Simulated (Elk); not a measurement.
# Which kernel shows the exciton? All-electron spectra of KCaF3 (Pm-3m)

Wanted: ε₂ and ε(0) of KCaF3 (Pm-3m) at five levels, with cost.

Calculated with Elk 11.2.3 (patched build); PBEsol with a scissors shift, linear response and BSE, all-electron APW+lo.

**1. Starting point**

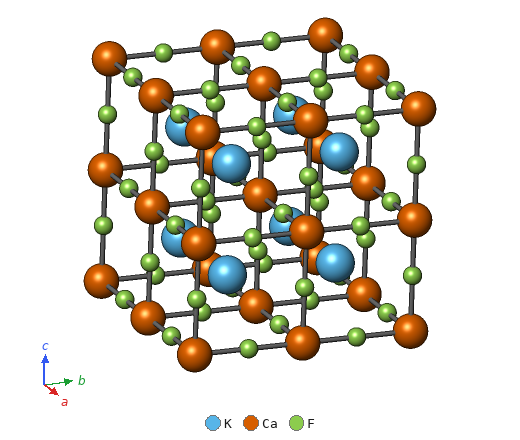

Start, viewed slightly off an axis; potassium blue, calcium orange, fluorine green. 2×2×2 cells are drawn. Some periodic images of atoms are drawn too.

Structure file:

```cif
data_structure
_symmetry_space_group_name_H-M 'Pm-3m'
_symmetry_Int_Tables_number 221
_cell_length_a 4.4817
_cell_length_b 4.4817
_cell_length_c 4.4817
_cell_angle_alpha 90.000
_cell_angle_beta 90.000
_cell_angle_gamma 90.000
_cell_volume 90.02
loop_
_atom_site_label
_atom_site_type_symbol
_atom_site_symmetry_multiplicity
_atom_site_Wyckoff_symbol
_atom_site_fract_x
_atom_site_fract_y
_atom_site_fract_z
_atom_site_occupancy
K1 K 1 b 0.50000 0.50000 0.50000 1
Ca1 Ca 1 a 0.00000 0.00000 0.00000 1
F1 F 3 d 0.00000 0.50000 0.00000 1
```

The cell and positions are those that the Materials Project relaxed with its own functionals (PBE, PBE+U or r2SCAN), kept fixed.

**2. Ground state**

Contents of elk.in:

```
tasks
  0

xctype
  22

rgkmax
  8.5

gmaxvr
  18.0

lmaxapw
  10

lmaxo
  8

nxlo
  2

lorbcnd
  .true.

autolinengy
  .true.

tshift
  .false.

ngridk
  6 6 6

swidth
  0.0005

maxscl
  80

sppath
  './'

avec
  8.4692347056 0.0000000000 0.0000000000
  0.0000000000 8.4692347056 0.0000000000
  0.0000000000 0.0000000000 8.4692347056

atoms
  3
  'K.in'
  1
  0.5000000000 0.5000000000 0.5000000000
  'Ca.in'
  1
  0.0000000000 0.0000000000 0.0000000000
  'F.in'
  3
  0.0000000000 0.5000000000 0.0000000000
  0.0000000000 0.0000000000 0.5000000000
  0.5000000000 0.0000000000 0.0000000000
```

Started as:

```console
$ OMP_NUM_THREADS=4 elk > log
```

Numbers of over 12 decimals in the logs are rounded to 6 here.

The program printed:

```text
┌─────────────────────────┐
│ Elk code version 11.2.3 │
└─────────────────────────┘

All units are atomic (Hartree, Bohr, etc.)

┌─────────────────────────────────────────────────┐
│ Ground-state run starting from atomic densities │
└─────────────────────────────────────────────────┘

Lattice vectors :
   8.469234706       0.000000000       0.000000000
   0.000000000       8.469234706       0.000000000
   0.000000000       0.000000000       8.469234706

Reciprocal lattice vectors :
  0.7418834789       0.000000000       0.000000000
   0.000000000      0.7418834789       0.000000000
   0.000000000       0.000000000      0.7418834789

Unit cell volume      :    607.4807292
Brillouin zone volume :   0.4083260613

Muffin-tin inner radius fraction :   0.1000000000E-01

Nuclei treated as point charges

Species : 1 (K)
 parameters loaded from : K.in
 name : potassium
 nuclear charge    :   -19.00000000
 electronic charge :    19.00000000
 atomic mass :    71271.84090
 muffin-tin radius :    2.400000000
 number of radial points in muffin-tin :    993
 inner part over the whole radius :   0.9891652203E-02
 number on inner part of muffin-tin    :    697
 approximate nuclear radius :   0.6514746337E-04
 number of mesh points to nuclear radius :    319
 atomic positions (lattice), magnetic fields (Cartesian) :
  1 :   0.50000000  0.50000000  0.50000000    0.00000000  0.00000000  0.00000000

Species : 2 (Ca)
 parameters loaded from : Ca.in
 name : calcium
 nuclear charge    :   -20.00000000
 electronic charge :    20.00000000
 atomic mass :    73057.72475
 muffin-tin radius :    2.282518556
 number of radial points in muffin-tin :    993
 inner part over the whole radius :   0.9964362392E-02
 number on inner part of muffin-tin    :    697
 approximate nuclear radius :   0.6614485811E-04
 number of mesh points to nuclear radius :    322
 atomic positions (lattice), magnetic fields (Cartesian) :
  1 :   0.00000000  0.00000000  0.00000000    0.00000000  0.00000000  0.00000000

Species : 3 (F)
 parameters loaded from : F.in
 name : fluorine
 nuclear charge    :   -9.000000000
 electronic charge :    9.000000000
 atomic mass :    34631.97045
 muffin-tin radius :    1.902098797
 number of radial points in muffin-tin :    593
 inner part over the whole radius :   0.9854066266E-02
 number on inner part of muffin-tin    :    409
 approximate nuclear radius :   0.5278478738E-04
 number of mesh points to nuclear radius :    175
 atomic positions (lattice), magnetic fields (Cartesian) :
  1 :   0.00000000  0.50000000  0.00000000    0.00000000  0.00000000  0.00000000
  2 :   0.00000000  0.00000000  0.50000000    0.00000000  0.00000000  0.00000000
  3 :   0.50000000  0.00000000  0.00000000    0.00000000  0.00000000  0.00000000

Total number of atoms per unit cell :    5
Total muffin-tin volume :    194.1962432
[...]
Coulomb                     :     -3074.2351239526
 Coulomb potential           :     -2353.9996601270
 nuclear-nuclear             :     -262.27266134876
 electron-nuclear            :     -3276.4790796942
 Hartree                     :      464.51661709041
 Madelung                    :     -1897.2352938891
 xc potential                :     -141.42112571273
 exchange                    :     -96.078417074986
 correlation                 :     -2.919988
 electron entropic           :    -0.11332844158091E-11
 total energy                :     -1580.4745081995

Difference between fixed linearisation and Fermi energies (dlefe) :  -0.7691570408E-01

Density of states at Fermi energy :   0.2000786442E-06
 (states/Hartree/unit cell)

Estimated indirect band gap :   0.3031273305
 from k-point 20 to k-point 1
Estimated direct band gap   :   0.3125061226
 at k-point 1

Charges :
 core                        :    26.00000000
 valence                     :    40.00000000
 interstitial                :    3.271946534
 muffin-tins (core leakage)
  species : 1 (K)
   atom 1                    :    17.47288292     ( -0.9986625038E-07)
  species : 2 (Ca)
   atom 1                    :    18.00206882     ( -0.1523456952E-06)
  species : 3 (F)
   atom 1                    :    9.084367242     ( -0.2913713377E-06)
[...]
total in muffin-tins        :    62.72805347
 total calculated charge     :    65.99982132
 total charge                :    66.00000000
 error                       :   0.1786757882E-03

[... loops left out ...]

┌──────────────────┐
│ Loop number : 15 │
└──────────────────┘

Energies :
 Fermi                       :    -0.37405018825672E-01
 sum of occupied eigenvalues :     -893.74540141311
 electron kinetic            :      1588.6375644060
 core electron kinetic       :      1432.7875479521
 Coulomb                     :     -3070.3596079626
 Coulomb potential           :     -2354.0246947506
 nuclear-nuclear             :     -262.27266134876
 electron-nuclear            :     -3268.5800488641
 Hartree                     :      460.49310225023
 Madelung                    :     -1893.3472605873
 xc potential                :     -128.35827106852
 exchange                    :     -95.431128860377
 correlation                 :     -2.913485
 electron entropic           :    -0.11185339649667E-11
 total energy                :     -1580.0666573457

Difference between fixed linearisation and Fermi energies (dlefe) :  -0.1222275380

Density of states at Fermi energy :   0.2001412382E-06
 (states/Hartree/unit cell)

Estimated indirect band gap :   0.2220162728
 from k-point 20 to k-point 1
Estimated direct band gap   :   0.2285191846
 at k-point 1

Charges :
 core                        :    26.00000000
 valence                     :    40.00000000
 interstitial                :    3.761412500
 muffin-tins (core leakage)
  species : 1 (K)
[...]
species : 2 (Ca)
[...]
species : 3 (F)
[...]
atom 2                    :    8.862601074     ( -0.2913674511E-06)
   atom 3                    :    8.862601074     ( -0.2913674511E-06)
 total in muffin-tins        :    62.23858750
 total calculated charge     :    65.99982778
 total charge                :    66.00000000
 error                       :   0.1722169062E-03

┌──────────────────────────────┐
│ Self-consistent loop stopped │
└──────────────────────────────┘

Wrote STATE.OUT
```

Run time: 59 s. Hardware: 4 threads of Arm Neoverse V2, shared host; peak memory 0.48 GiB; 3.6 min of CPU time.

Gap 6.04 eV, least direct gap 6.22 eV on this mesh.

**3. TB09 potential**

The TB09 potential is fitted to give wider gaps than a GGA at the cost of a density functional; the difference of the two least direct gaps sets the scissors shift.

elk.in: that of step 2 with these lines changed.

```diff
@@ -4,3 +4,3 @@
 xctype
-  22
+  100 208 12
 
@@ -18,9 +18,3 @@
 
-nxlo
-  2
-
 lorbcnd
-  .true.
-
-autolinengy
   .true.
@@ -37,3 +31,12 @@
 maxscl
-  80
+  35
+
+mixtype
+  3
+
+epspot
+  1.e-5
+
+epsengy
+  1.0
```

Started as:

```console
$ OMP_NUM_THREADS=4 elk > log
```

The program printed:

```text
┌─────────────────────────┐
│ Elk code version 11.2.3 │
└─────────────────────────┘

All units are atomic (Hartree, Bohr, etc.)

┌─────────────────────────────────────────────────┐
│ Ground-state run starting from atomic densities │
└─────────────────────────────────────────────────┘

Lattice vectors :
   8.469234706       0.000000000       0.000000000
   0.000000000       8.469234706       0.000000000
   0.000000000       0.000000000       8.469234706

Reciprocal lattice vectors :
  0.7418834789       0.000000000       0.000000000
[...]
muffin-tins (core leakage)
  species : 1 (K)
[...]
species : 2 (Ca)
[...]
species : 3 (F)
[...]
atom 2                    :    9.115614374     ( -0.2913956823E-06)
   atom 3                    :    9.115614374     ( -0.2913956823E-06)
 total in muffin-tins        :    63.13197851
 total calculated charge     :    65.99978795
 total charge                :    66.00000000
 error                       :   0.2120454226E-03

Tran-Blaha '09 constant c :    1.529143481

┌──────────────────────────────┐
│ Self-consistent loop stopped │
└──────────────────────────────┘

Wrote STATE.OUT
[key lines of the parts left out:]
total energy                :     -1480.3027519761
```

Wall time 2.9 min (4 threads); peak memory 0.48 GiB.

Gap 10.34 eV, least direct gap 10.53 eV on this mesh. The potential's own target was not met, but the gap had settled. The shift taken is 4.309 eV.

**4. Shifted mesh for spectra**

Spectra converge faster on a mesh shifted off the symmetry points, so the states are solved again there.

elk.in: that of step 3 with these lines changed.

```diff
@@ -4,3 +4,3 @@
 xctype
-  100 208 12
+  22
 
@@ -18,3 +18,9 @@
 
+nxlo
+  2
+
 lorbcnd
+  .true.
+
+autolinengy
   .true.
@@ -25,3 +31,3 @@
 ngridk
-  6 6 6
+  4 4 4
 
@@ -31,12 +37,9 @@
 maxscl
-  35
+  80
 
-mixtype
-  3
+vkloff
+  0.05 0.15 0.25
 
-epspot
-  1.e-5
-
-epsengy
-  1.0
+nempty
+  10
```

Started as:

```console
$ OMP_NUM_THREADS=4 elk > log
```

The program printed:

```text
┌─────────────────────────┐
│ Elk code version 11.2.3 │
└─────────────────────────┘

All units are atomic (Hartree, Bohr, etc.)

┌─────────────────────────────────────────────────┐
│ Ground-state run starting from atomic densities │
└─────────────────────────────────────────────────┘

Lattice vectors :
   8.469234706       0.000000000       0.000000000
   0.000000000       8.469234706       0.000000000
   0.000000000       0.000000000       8.469234706

Reciprocal lattice vectors :
  0.7418834789       0.000000000       0.000000000
[...]
interstitial                :    3.761406958
 muffin-tins (core leakage)
  species : 1 (K)
[...]
species : 2 (Ca)
[...]
species : 3 (F)
[...]
atom 2                    :    8.862606988     ( -0.2913675212E-06)
   atom 3                    :    8.862606988     ( -0.2913675212E-06)
 total in muffin-tins        :    62.23859304
 total calculated charge     :    65.99983028
 total charge                :    66.00000000
 error                       :   0.1697210684E-03

┌──────────────────────────────┐
│ Self-consistent loop stopped │
└──────────────────────────────┘

Wrote STATE.OUT
[key lines of the parts left out:]
total energy                :     -1580.0666539141
```

Run time: 2.9 min. Hardware: 4 threads; peak memory 0.59 GiB.

Gap 6.12 eV, least direct gap 6.30 eV on this mesh.

**5. Independent particles**

The simplest spectrum: a sum over transitions, no local fields.

elk.in: that of step 4 with these lines changed.

```diff
@@ -1,3 +1,4 @@
 tasks
-  0
+  120
+  121
 
@@ -33,8 +34,2 @@
 
-swidth
-  0.0005
-
-maxscl
-  80
-
 vkloff
@@ -44,2 +39,20 @@
   10
+
+swidth
+  0.00551
+
+scissor
+  0.15835
+
+gmaxrf
+  2.5
+
+wplot
+  390 100 0
+  0.0 0.7176
+
+optcomp
+  1 1
+  2 2
+  3 3
```

Started as:

```console
$ OMP_NUM_THREADS=4 elk > log
```

The program printed:

```text
┌─────────────────────────────────┐
│ Elk code version 11.2.3 started │
└─────────────────────────────────┘

Info(readinput): the functional depends on the density's gradient
 muffin-tin radial points multiplied by    2.00000
 (not where nrmtscf is given)

┌────────────────────┐
│ Current task : 120 │
└────────────────────┘
Info(checkmt): changed muffin-tin radius of species 2 (Ca) from   2.4000 to   2.2825
Info(checkmt): changed muffin-tin radius of species 3 (F) from   2.0000 to   1.9021

Info(genpmat): 1 of 64 k-points
Info(genpmat): 3 of 64 k-points
[... further progress lines ...]

Info(writepmat):
 momentum matrix elements written to file PMAT.OUT

┌────────────────────┐
│ Current task : 121 │
└────────────────────┘
Info(dielectric): 1 of 64 k-points
Info(dielectric): 2 of 64 k-points
[... further progress lines ...]

Info(dielectric):
 dielectric tensor written to EPSILON_ij.OUT
 optical conductivity written to SIGMA_ij.OUT
 for components
  i = 1, j = 1
  i = 2, j = 2
  i = 3, j = 3

┌──────────────────┐
│ Elk code stopped │
└──────────────────┘
```

Elapsed: 5.3 s, on 4 threads; peak memory 0.3 GiB.

ε(0) = 1.84, tallest peak 3.59 at 14.02 eV.

**6. RPA with local fields**

Local fields come in through the Hartree kernel.

elk.in: that of step 5 with these lines changed.

```diff
@@ -1,4 +1,3 @@
 tasks
-  120
-  121
+  320
 
@@ -47,3 +46,3 @@
 gmaxrf
-  2.5
+  1.5
 
@@ -57,2 +56,5 @@
   3 3
+
+fxctype
+  1
```

Started as:

```console
$ OMP_NUM_THREADS=4 elk > log
```

The program printed:

```text
┌─────────────────────────────────┐
│ Elk code version 11.2.3 started │
└─────────────────────────────────┘

Info(readinput): the functional depends on the density's gradient
 muffin-tin radial points multiplied by    2.00000
 (not where nrmtscf is given)

┌────────────────────┐
│ Current task : 320 │
└────────────────────┘
Info(checkmt): changed muffin-tin radius of species 2 (Ca) from   2.4000 to   2.2825
Info(checkmt): changed muffin-tin radius of species 3 (F) from   2.0000 to   1.9021
Info(tddftlr): 1 of 64 k-points
Info(tddftlr): 2 of 64 k-points
[... further progress lines ...]

Info(tddftlr):
 Dielectric tensor written to EPSILON_TDDFT_ij.OUT
 Inverse written to EPSINV_TDDFT_ij.OUT
 Macroscopic part written to EPSM_TDDFT_ij.OUT
 for components
  i = 1, j = 1
  i = 2, j = 2
  i = 3, j = 3

 Faraday angle parameters Δδ and Δβ written to FARADAY.OUT
 MOKE Kerr angle written to KERR_TDDFT.OUT
 Magnetic linear dichroism (MLD) spectrum written to MLD.OUT

 Note that the q-vector is zero and therefore the head of the
 tensor is a 3 × 3 matrix and the wings are 3 × ngrf matrices

┌──────────────────┐
│ Elk code stopped │
└──────────────────┘
```

Run time: 47 s. Hardware: 4 threads; peak memory 0.34 GiB; 2.9 min of CPU time.

ε(0) = 1.76, tallest peak 3.39 at 14.07 eV.

**7. Bootstrap kernel**

The bootstrap kernel is long-ranged and tied to the screening, and can bind an exciton.

elk.in: that of step 6 with these lines changed.

```diff
@@ -58,3 +58,3 @@
 fxctype
-  1
+  210
```

Started as:

```console
$ OMP_NUM_THREADS=4 elk > log
```

The program printed:

```text
┌─────────────────────────────────┐
│ Elk code version 11.2.3 started │
└─────────────────────────────────┘

Info(readinput): the functional depends on the density's gradient
 muffin-tin radial points multiplied by    2.00000
 (not where nrmtscf is given)

┌────────────────────┐
│ Current task : 320 │
└────────────────────┘
Info(checkmt): changed muffin-tin radius of species 2 (Ca) from   2.4000 to   2.2825
Info(checkmt): changed muffin-tin radius of species 3 (F) from   2.0000 to   1.9021
Info(tddftlr): 1 of 64 k-points
Info(tddftlr): 2 of 64 k-points
[...]
Info(tddftlr): done 20 bootstrap iterations
 head of matrix v⁻¹⸍² f_xc v⁻¹⸍² :   0.3820134665
  multiplied by -4π gives α :   -4.800522799

Info(tddftlr):
 Dielectric tensor written to EPSILON_TDDFT_ij.OUT
 Inverse written to EPSINV_TDDFT_ij.OUT
 Macroscopic part written to EPSM_TDDFT_ij.OUT
 for components
  i = 1, j = 1
  i = 2, j = 2
  i = 3, j = 3

 Faraday angle parameters Δδ and Δβ written to FARADAY.OUT
 MOKE Kerr angle written to KERR_TDDFT.OUT
 Magnetic linear dichroism (MLD) spectrum written to MLD.OUT

 Note that the q-vector is zero and therefore the head of the
 tensor is a 3 × 3 matrix and the wings are 3 × ngrf matrices

┌──────────────────┐
│ Elk code stopped │
└──────────────────┘
```

It took 47 s on 4 threads; peak memory 0.34 GiB; 2.9 min of CPU time.

ε(0) = 2.21, tallest peak 5.91 at 12.87 eV.

**8. Adiabatic LDA kernel**

A local kernel lacks the 1/q² term that binds excitons in a solid.

elk.in: that of step 7 with these lines changed.

```diff
@@ -58,3 +58,3 @@
 fxctype
-  210
+  3
```

Started as:

```console
$ OMP_NUM_THREADS=4 elk > log
```

The program printed:

```text
┌─────────────────────────────────┐
│ Elk code version 11.2.3 started │
└─────────────────────────────────┘

Info(readinput): the functional depends on the density's gradient
 muffin-tin radial points multiplied by    2.00000
 (not where nrmtscf is given)

┌────────────────────┐
│ Current task : 320 │
└────────────────────┘
Info(checkmt): changed muffin-tin radius of species 2 (Ca) from   2.4000 to   2.2825
Info(checkmt): changed muffin-tin radius of species 3 (F) from   2.0000 to   1.9021
Info(tddftlr): 1 of 64 k-points
Info(tddftlr): 2 of 64 k-points
[... further progress lines ...]

Info(tddftlr):
 Dielectric tensor written to EPSILON_TDDFT_ij.OUT
 Inverse written to EPSINV_TDDFT_ij.OUT
 Macroscopic part written to EPSM_TDDFT_ij.OUT
 for components
  i = 1, j = 1
  i = 2, j = 2
  i = 3, j = 3

 Faraday angle parameters Δδ and Δβ written to FARADAY.OUT
 MOKE Kerr angle written to KERR_TDDFT.OUT
 Magnetic linear dichroism (MLD) spectrum written to MLD.OUT

 Note that the q-vector is zero and therefore the head of the
 tensor is a 3 × 3 matrix and the wings are 3 × ngrf matrices

┌──────────────────┐
│ Elk code stopped │
└──────────────────┘
```

Elapsed: 51 s, on 4 threads; peak memory 0.34 GiB.

ε(0) = 1.80, tallest peak 3.55 at 14.07 eV.

**9. Inverse dielectric matrix**

The static inverse dielectric matrix screens the electron-hole attraction in the next steps.

elk.in: that of step 8 with these lines changed.

```diff
@@ -1,3 +1,3 @@
 tasks
-  320
+  180
 
@@ -46,3 +46,3 @@
 gmaxrf
-  1.5
+  2.5
 
@@ -56,5 +56,2 @@
   3 3
-
-fxctype
-  3
```

Started as:

```console
$ OMP_NUM_THREADS=4 elk > log
```

The program printed:

```text
┌─────────────────────────────────┐
│ Elk code version 11.2.3 started │
└─────────────────────────────────┘

Info(readinput): the functional depends on the density's gradient
 muffin-tin radial points multiplied by    2.00000
 (not where nrmtscf is given)

┌────────────────────┐
│ Current task : 180 │
└────────────────────┘
Info(checkmt): changed muffin-tin radius of species 2 (Ca) from   2.4000 to   2.2825
Info(checkmt): changed muffin-tin radius of species 3 (F) from   2.0000 to   1.9021

Info(epsinv): 1 of 10 q-points
Info(epsinv): 2 of 10 q-points
[... further progress lines ...]

Info(writeepsinv):
 inverse RPA dielectric function, ϵ⁻¹(G,G',q,w), written to EPSINV.OUT

┌──────────────────┐
│ Elk code stopped │
└──────────────────┘
```

Wall time 15 min (4 threads); peak memory 0.35 GiB.

(Part 1 of 2 ends here.)

[Paths, hosts, dates, memory and timing lines, banners, echoed tables and standing remarks are left out of the program output.]

[Logs are printed without paths, hosts, clocks, repeated set-up lines and the standing remarks that a program may print on its own settings, such as how far it seeks lower states.]

[Runs of the session that timed out or met a known fault of the program may be left out.]

[Hosts, paths, dates, database ids (printed as entryN), source tags and the programs' standing remarks are cut or masked in the printed files.]
